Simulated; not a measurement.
## Geometry relaxation of W

The run: geometry relaxation of W (1 atom in the cell). Method and program: DFT PBE, scalar-relativistic, plane waves, PAW, no spin polarisation.

The structure derives from an entry of the Crystallography Open Database. It belongs to a series of runs on one base structure; here: relaxed at 3 GPa. Figures and captions count atoms from 1; the log counts them from 0 in places.

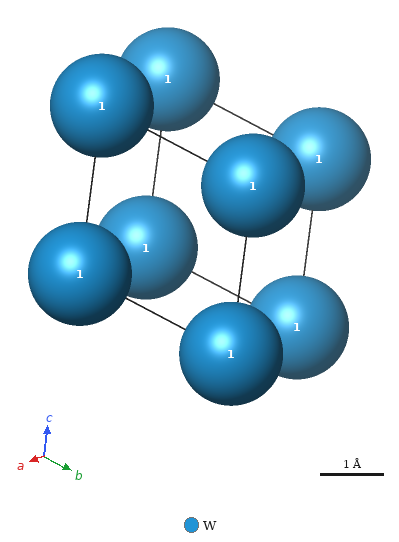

**Figure 1.** The structure as given in the input (spheres-only view of the cell of the calculation, seen slightly off an axis; atoms are numbered from 1 in the order of the input).

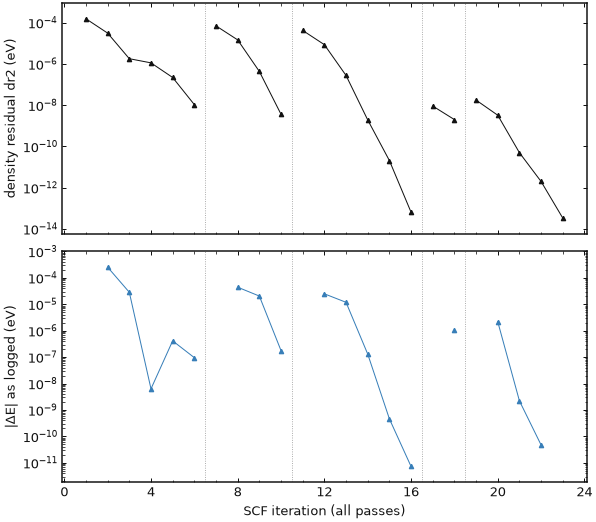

**Figure 2.** Convergence of the self-consistent field: density residual dr2 and size of the energy change against the SCF iteration. The dotted lines part the SCF passes of the relaxation: geometry steps, rejected trials and re-solves on a re-selected basis. The 5 passes take 2 to 6 iterations each, 23 in all.

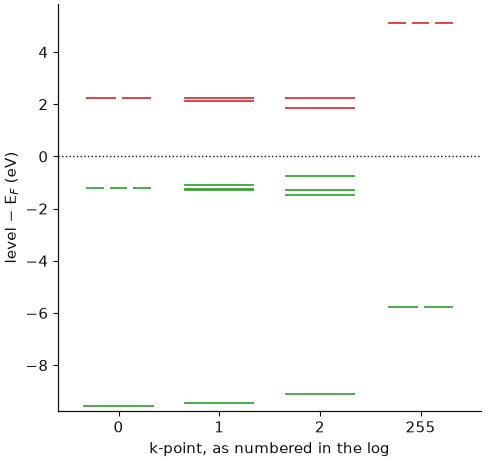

**Figure 3.** Kohn–Sham levels near the Fermi level (dotted) at the few k-points that the log prints; levels within 0.02 eV of each other stand side by side. The system is metallic on the full mesh.

The input that produced these results follows, with the program's output.

Input file:
```yaml
crystal:
  lattice:
    - [-1.5918876323, 1.5918876323, 1.5918876323]
    - [1.5918876323, -1.5918876323, 1.5918876323]
    - [1.5918876323, 1.5918876323, -1.5918876323]
  atoms:
    - { symbol: W, position: [0.0, 0.0, 0.0] }
basis:
  ecutwfc: 420
kpoints:
  mp_grid: { grid: [20, 20, 20] }
hamiltonian:
  xc: pbe
scf:
  occupations: { method: fermi_dirac, width: 0.15 }
output:
  forces: true
  stress: true
  eigenvalues: true
relax:
  adjacent_minimum: "off"
  f_tol: 0.001
  max_steps: 60
  cell: { stress_tol: 0.02, p_target: 3.0 }
```

Run as:
```bash
dft run input.yaml --threads 1 --pin off --max-ram 3072MiB --backend cpu --events-out ev --progress --plain --runs-dir out
```

Output:
```
Engine: dft, aarch64-unknown-linux-gnu
Pseudopotentials: kind: paw
Pseudopotential: W, paw, valence charge 14, recommended cutoff 420 eV (normal), W.paw
Functional definition: PBE
  parameter kappa = 0.804
  parameter beta = 0.06672455060314922
  exchange = pbe_x(kappa = kappa, mu = beta*pi^2/3)
  correlation = pbe_c(beta = beta)
Crystal: 1 atoms, lattice volume = 16.136 Å³
Basis set: ecut = 420 eV, 321 PW (Γ), exchange–correlation on 40×40×40 points (8 copies of the dense FFT grid, shifted against one another)
Bands: 11, of which v1, the nominal top of the filled ones, is band 7 counted from 1 (6 counted from 0)
Symmetry: 48 space group operations
Space group: Im-3m (ITA 229), of the structure as read, at distance tolerance 2.5e-5 Å
k-points: 256 of 8000
Non-local potential: W, projectors of the file, l = 0: 3, l = 1: 2, l = 2: 2, l = 3: 1
PAW form: soft (Blöchl's): semilocal exchange-correlation on the pseudo side does not see the compensation charge
PAW one-centre angular grid: W, 590 points (default); XC on 64 Gauss nodes
Initial density: superposition of atomic densities (neutral atoms: chi_scale 0, normalization atom), corrected by the library's trained network
Initial wavefunctions: pseudopotential atomic-orbital guess
Functional: x = pbe(κ = 0.804, μ = 0.2195149727645171), c = pbe(β = 0.06672455060314922)
SCF iter   1: F=—  HF=-10384.842117 eV  |F-HF|=—  |Δ(HF+E_count)|=         —  Δρ=1.57e-3  dr2=1.55e-4  ethr=1.77e-3  ⟨swp⟩=5.0  Hψ=14817  notcnv=0
preconditioner: auto → none  [metal: Δε(μ)=0.105 eV  Ē_g=8.888 eV  σ=0.150 eV  W_gap=0.17  n_scr=0 (ndim 8)  ℏωp=22.6 eV  f_vac=0.000  D(μ)=0.43/eV (n_scr^D=0)]
SCF iter   2: F=—  HF=-10384.841863 eV  |F-HF|=—  |Δ(HF+E_count)|=   2.54e-4  Δρ=7.81e-4  dr2=3.13e-5  ethr=1.11e-6  ⟨swp⟩=2.4  Hψ=6509  notcnv=0
SCF iter   3: F=—  HF=-10384.841891 eV  |F-HF|=—  |Δ(HF+E_count)|=   2.85e-5  Δρ=1.29e-4  dr2=1.80e-6  ethr=2.23e-7  ⟨swp⟩=2.0  Hψ=4273  notcnv=0
SCF iter   4: F=—  HF=-10384.841891 eV  |F-HF|=—  |Δ(HF+E_count)|=   6.30e-9  Δρ=9.38e-5  dr2=1.13e-6  ethr=1.28e-8  ⟨swp⟩=2.0  Hψ=4643  notcnv=0
SCF iter   5: F=—  HF=-10384.841891 eV  |F-HF|=—  |Δ(HF+E_count)|=   4.13e-7  Δρ=4.14e-5  dr2=2.21e-7  ethr=8.05e-9  ⟨swp⟩=2.0  Hψ=4198  notcnv=0
SCF iter   6: F=-10384.841891 eV  HF=-10384.841891 eV  |F-HF|=8.69e-9  |Δ(HF+E_count)|=   9.54e-8  Δρ=9.06e-6  dr2=1.07e-8  ethr=7.14e-10  ⟨swp⟩=5.1  Hψ=12230  notcnv=0
SCF 1 converged in 6 iterations: F = -10384.841891 eV  dr2 = 1.07e-8
  greatest PAW one-centre occupation: 1.000 electrons in one spin orbital (limit 2), on the W atom at site 0 (counted from 0), in its partial waves of l = 0
relax step   1: F+E_penalty+E_count = -10384.84189068 eV  Δ(F+E_penalty+E_count) = +0.000e0 eV  max|allowed force component| = 0.000e0 eV/Å  Δτ_max = 0.0000 Å  P = -0.000 GPa  Ω = 16.136 Å³  (6 SCF iters, dr2 threshold 1.00e-7 eV, accepted)
Crystal: 1 atoms, lattice volume = 15.528 Å³
Initial density: handed on by an earlier stage of this run
Initial wavefunctions: those handed on with the density
iter 1 solved again at ethr=4.46e-7 eV; its pass at ethr=3.10e-3 eV (dr2=6.24e-5 eV) is discarded
SCF iter   1: F=—  HF=-10384.818989 eV  |F-HF|=—  |Δ(HF+E_count)|=         —  Δρ=1.34e-3  dr2=7.03e-5  ethr=4.46e-7  ⟨swp⟩=2.2  Hψ=20957  notcnv=0
preconditioner: auto → none  [metal: Δε(μ)=0.020 eV  Ē_g=9.258 eV  σ=0.150 eV  W_gap=0.03  n_scr=0 (ndim 8)  ℏωp=23.1 eV  f_vac=0.000  D(μ)=0.42/eV (n_scr^D=0)]
SCF iter   2: F=—  HF=-10384.819034 eV  |F-HF|=—  |Δ(HF+E_count)|=   4.44e-5  Δρ=6.60e-4  dr2=1.47e-5  ethr=4.46e-7  ⟨swp⟩=3.0  Hψ=4368  notcnv=0
SCF iter   3: F=—  HF=-10384.819054 eV  |F-HF|=—  |Δ(HF+E_count)|=   2.05e-5  Δρ=8.91e-5  dr2=4.34e-7  ethr=1.05e-7  ⟨swp⟩=2.0  Hψ=3074  notcnv=0
SCF iter   4: F=-10384.819054 eV  HF=-10384.819054 eV  |F-HF|=1.03e-9  |Δ(HF+E_count)|=   1.77e-7  Δρ=9.55e-6  dr2=3.64e-9  ethr=7.14e-10  ⟨swp⟩=6.0  Hψ=13802  notcnv=0
SCF 2 converged in 4 iterations: F = -10384.819054 eV  dr2 = 3.64e-9
relax step   2: F+E_penalty+E_count = -10384.81905442 eV  Δ(F+E_penalty+E_count) = +2.284e-2 eV  max|allowed force component| = 0.000e0 eV/Å  Δτ_max = 0.0000 Å  P = +12.598 GPa  Ω = 15.528 Å³  energy of the carried Pulay correction = +2.848e-4 eV  (4 SCF iters, dr2 threshold 1.00e-7 eV, rejected (line search))
Crystal: 1 atoms, lattice volume = 15.987 Å³
iter 1 solved again at ethr=5.26e-7 eV; its pass at ethr=3.10e-3 eV (dr2=7.36e-5 eV) is discarded
SCF iter   1: F=—  HF=-10384.840601 eV  |F-HF|=—  |Δ(HF+E_count)|=         —  Δρ=1.01e-3  dr2=4.22e-5  ethr=5.26e-7  ⟨swp⟩=2.2  Hψ=19984  notcnv=0
preconditioner: auto → none  [metal: Δε(μ)=0.081 eV  Ē_g=8.980 eV  σ=0.150 eV  W_gap=0.13  n_scr=0 (ndim 8)  ℏωp=22.7 eV  f_vac=0.000  D(μ)=0.42/eV (n_scr^D=0)]
SCF iter   2: F=—  HF=-10384.840625 eV  |F-HF|=—  |Δ(HF+E_count)|=   2.49e-5  Δρ=4.97e-4  dr2=8.63e-6  ethr=3.02e-7  ⟨swp⟩=2.4  Hψ=4516  notcnv=0
SCF iter   3: F=—  HF=-10384.840637 eV  |F-HF|=—  |Δ(HF+E_count)|=   1.19e-5  Δρ=7.06e-5  dr2=2.77e-7  ethr=6.17e-8  ⟨swp⟩=2.1  Hψ=3106  notcnv=0
SCF iter   4: F=—  HF=-10384.840638 eV  |F-HF|=—  |Δ(HF+E_count)|=   1.31e-7  Δρ=6.86e-6  dr2=1.94e-9  ethr=1.98e-9  ⟨swp⟩=2.0  Hψ=4570  notcnv=0
SCF iter   5: F=—  HF=-10384.840638 eV  |F-HF|=—  |Δ(HF+E_count)|=  4.62e-10  Δρ=4.83e-7  dr2=2.08e-11  ethr=1.38e-11  ⟨swp⟩=2.4  Hψ=4214  notcnv=0
SCF iter   6: F=-10384.840638 eV  HF=-10384.840638 eV  |F-HF|=3.64e-12  |Δ(HF+E_count)|=  7.28e-12  Δρ=2.54e-8  dr2=6.49e-14  ethr=1.00e-12  ⟨swp⟩=5.5  Hψ=10159  notcnv=0
the search or the solves at the SCF's close seem to have found levels that the self-consistency loop had missed (the run counts 1). By its estimate they hold under 1e-12 electrons; where the run keeps them, the occupations were computed again with them
SCF 3 converged in 6 iterations: F = -10384.840638 eV  dr2 = 6.49e-14
relax step   3: F+E_penalty+E_count = -10384.84063754 eV  Δ(F+E_penalty+E_count) = +1.253e-3 eV  max|allowed force component| = 0.000e0 eV/Å  Δτ_max = 0.0000 Å  P = +2.865 GPa  Ω = 15.987 Å³  energy of the carried Pulay correction = +6.884e-5 eV  (6 SCF iters, accepted)
Crystal: 1 atoms, lattice volume = 15.980 Å³
iter 1 solved again at ethr=2.39e-10 eV; its pass at ethr=3.10e-3 eV (dr2=3.35e-8 eV) is discarded
SCF iter   1: F=—  HF=-10384.840515 eV  |F-HF|=—  |Δ(HF+E_count)|=         —  Δρ=1.51e-5  dr2=9.10e-9  ethr=2.39e-10  ⟨swp⟩=2.1  Hψ=18418  notcnv=0
preconditioner: auto → none  [metal: Δε(μ)=0.077 eV  Ē_g=8.983 eV  σ=0.150 eV  W_gap=0.13  n_scr=0 (ndim 8)  ℏωp=22.8 eV  f_vac=0.000  D(μ)=0.42/eV (n_scr^D=0)]
SCF iter   2: F=-10384.840513 eV  HF=-10384.840513 eV  |F-HF|=2.52e-9  |Δ(HF+E_count)|=   1.09e-6  Δρ=7.50e-6  dr2=2.01e-9  ethr=6.50e-11  ⟨swp⟩=3.4  Hψ=7593  notcnv=0
SCF 4 converged in 2 iterations: F = -10384.840513 eV  dr2 = 2.01e-9
relax step   4: F+E_penalty+E_count = -10384.84051342 eV  Δ(F+E_penalty+E_count) = +1.241e-4 eV  max|allowed force component| = 0.000e0 eV/Å  Δτ_max = 0.0000 Å  P = +3.002 GPa  Ω = 15.980 Å³  energy of the carried Pulay correction = +7.207e-5 eV  (2 SCF iters, dr2 threshold 4.56e-8 eV, accepted)
Initial wavefunctions: pseudopotential atomic-orbital guess (no wavefunctions were taken with the density)
iter 1 solved again at ethr=3.25e-8 eV; its pass at ethr=3.10e-3 eV (dr2=4.56e-6 eV) is discarded
SCF iter   1: F=—  HF=-10384.840439 eV  |F-HF|=—  |Δ(HF+E_count)|=         —  Δρ=2.57e-5  dr2=1.77e-8  ethr=3.25e-8  ⟨swp⟩=3.0  Hψ=23069  notcnv=0
SCF iter   2: F=—  HF=-10384.840437 eV  |F-HF|=—  |Δ(HF+E_count)|=   2.20e-6  Δρ=1.20e-5  dr2=3.27e-9  ethr=1.26e-10  ⟨swp⟩=2.4  Hψ=4603  notcnv=0
SCF iter   3: F=—  HF=-10384.840437 eV  |F-HF|=—  |Δ(HF+E_count)|=   2.22e-9  Δρ=1.16e-6  dr2=5.00e-11  ethr=2.34e-11  ⟨swp⟩=2.7  Hψ=4532  notcnv=0
SCF iter   4: F=—  HF=-10384.840437 eV  |F-HF|=—  |Δ(HF+E_count)|=  4.73e-11  Δρ=2.54e-7  dr2=2.00e-12  ethr=1.00e-12  ⟨swp⟩=2.0  Hψ=4628  notcnv=0
SCF iter   5: F=-10384.840437 eV  HF=-10384.840437 eV  |F-HF|=1.82e-12  |Δ(HF+E_count)|=    0.00e0  Δρ=2.89e-8  dr2=3.38e-14  ethr=1.00e-12  ⟨swp⟩=4.9  Hψ=9706  notcnv=0
SCF 5 converged in 5 iterations: F = -10384.840437 eV  dr2 = 3.38e-14
relax step   5: F+E_penalty+E_count = -10384.84043697 eV  Δ(F+E_penalty+E_count) = +7.645e-5 eV  max|allowed force component| = 0.000e0 eV/Å  Δτ_max = 0.0000 Å  P = +3.003 GPa  Ω = 15.980 Å³  stress off target by 2.62e-3 GPa  SCF on the basis re-selected at this cell (its energy is not comparable with the rows above)  (5 SCF iters)
basis re-selected at this cell: Δ(F+E_penalty+E_count) = +7.645e-5 eV, ΔP = +0.000 GPa vs the last step (what re-selecting the basis moved, of the pressure what is left beyond the Pulay correction that the steps carried, after the strain that the cell walked since its last selection, with what the two solves' SCF thresholds leave and, on support functions, any second-order correction that the steps lacked; it is no measure of the basis error at this ecutwfc). This SCF's stress stands 2.62e-3 GPa from its target on what of the cell is left free (relax.cell.stress_tol is 2.00e-2 GPa) and its largest allowed force component is 0.00e0 eV/Å (relax.f_tol is 1.00e-3 eV/Å): within both
SCF converged after 5 iterations
Free energy (F): -10384.840437 eV
Harris-Foulkes:  -10384.840437 eV  (|F-HF|=1.82e-12)
Internal energy: -10384.807284 eV  (E = F + TS)
E sigma→0 (E₀):  -10384.823861 eV
Entropy (-TS):   -0.033153 eV (-33.153 meV/atom)
Fermi energy:    22.412569 eV
--- Per-component energies (eV) ---
  E_band       = -84.131227
  E_kinetic    = 449.995316
  E_local      = -604.175494  (includes V_loc(G=0)·N_el)
  E_nonlocal   = 0.326033
  E_hartree    = 216.749589
  E_xc         = -266.997608
  E_vxc        = -238.865655  (∫ρ·V_xc dr)
  E_paw        = -8562.432786  (= ΣΔE_a)
  E_vpaw       = -124.910544  (= ΣTr[D̂ρ^β])
  E_aug_tail   = -0.000060  (compensation charges beyond the density's cutoff)
  E_ewald      = -1618.272274
  E_smearing   = -0.033153  (= −TS)
  E_closure    = 0.000000  (closes the sum)
  Σ components = -10384.840437   (vs F -10384.840437, Δ=0.00e0)
--- Forces (eV/Å), atoms counted from 1 ---
  atom   1  W      0.00000000    -0.00000000     0.00000000
  max |Σ_I F_I| component: 9.24e-32 eV/Å
--- Stress (GPa, compression-positive) ---
        3.002620      -0.000000       0.000000
        0.000000       3.002620       0.000000
       -0.000000       0.000000       3.002620
  P = ⅓ Tr σ = 3.0026 GPa (30.026 kbar)
--- Band table (eV; the first three rows and the last of 256) ---
  k-point 0: bands = ["-51.6973", "-15.3093", "-15.3093", "-15.3093", "12.8317", "21.1926", "21.1926", "21.1926", "24.6500", "24.6500", "36.9097"]
  k-point 1: bands = ["-51.6941", "-15.3426", "-15.3197", "-15.3094", "12.9523", "21.1193", "21.1773", "21.3089", "24.5303", "24.6510", "37.0126"]
  k-point 2: bands = ["-51.6849", "-15.4385", "-15.3497", "-15.3099", "13.3032", "20.9136", "21.1130", "21.6546", "24.2558", "24.6589", "37.2815"]
  k-point 255: bands = ["-51.4700", "-16.1911", "-16.1911", "-16.1911", "16.6433", "16.6433", "27.5194", "27.5194", "27.5194", "30.5980", "30.5980"]
--- Relaxed structure (4 steps of the walk, 3 accepted, 1 SCFs on fresh bases) ---
  F+E_penalty+E_count = -10384.84043697 eV   max|allowed force component| = 0.000e0 eV/Å   (the final SCF, on the basis selected at the relaxed cell)
  cell:  # Å, volume = 15.9801 Å³
    - [-1.5867415788857004, 1.5867415788857004, 1.5867415788857004]
    - [1.5867415788857004, -1.5867415788857004, 1.5867415788857004]
    - [1.5867415788857004, 1.5867415788857004, -1.5867415788857004]
  atoms:
    - { symbol: W, position: [0.0, 0.0, 0.0] }
```

Trajectory as extended XYZ (Å, eV, eV/Å), 5 frames, from step=1 to step=5:
```
1
Lattice="-1.5919 1.5919 1.5919 1.5919 -1.5919 1.5919 1.5919 1.5919 -1.5919" Properties=species:S:1:pos:R:3:forces:R:3 step=1 energy=-10384.84189 pressure_GPa=-0.00
W     0.0000    0.0000    0.0000    0.0000   0.0000   0.0000
1
Lattice="-1.5716 1.5716 1.5716 1.5716 -1.5716 1.5716 1.5716 1.5716 -1.5716" Properties=species:S:1:pos:R:3:forces:R:3 step=2 energy=-10384.81905 pressure_GPa=12.60 accepted=F
W     0.0000    0.0000    0.0000    0.0000   0.0000   0.0000
1
Lattice="-1.5870 1.5870 1.5870 1.5870 -1.5870 1.5870 1.5870 1.5870 -1.5870" Properties=species:S:1:pos:R:3:forces:R:3 step=3 energy=-10384.84064 pressure_GPa=2.86
W     0.0000    0.0000    0.0000    0.0000   0.0000   0.0000
1
Lattice="-1.5867 1.5867 1.5867 1.5867 -1.5867 1.5867 1.5867 1.5867 -1.5867" Properties=species:S:1:pos:R:3:forces:R:3 step=4 energy=-10384.84051 pressure_GPa=3.00
W     0.0000    0.0000    0.0000    0.0000   0.0000   0.0000
1
Lattice="-1.5867 1.5867 1.5867 1.5867 -1.5867 1.5867 1.5867 1.5867 -1.5867" Properties=species:S:1:pos:R:3:forces:R:3 step=5 energy=-10384.84044 pressure_GPa=3.00
W     0.0000    0.0000    0.0000    0.0000   0.0000   0.0000
```

Key numbers:

```csv
quantity,value
outcome,converged
space group (tolerance 0.01 Å),Im-3m (229)
electrons treated,14
free energy,−10384.8404 eV
Fermi energy,22.413 eV
gap on the k-point mesh,none (metallic)
pressure,3.00 GPa
final volume,15.98 Å³
largest force (length of the vector) at the end,under 0.001 eV/Å
final cell,"a = 2.748 Å, b = 2.748 Å, c = 2.748 Å, α = 109.47°, β = 109.47°, γ = 109.47°"
hardware,"1 thread of Arm Neoverse V1, 24 GiB of memory available, shared host"
wall time,15 s
peak memory,0.33 GiB
```

Remarks:

Results for this metal are sensitive to the k-point mesh. Spin–orbit coupling is left out, which matters for W.
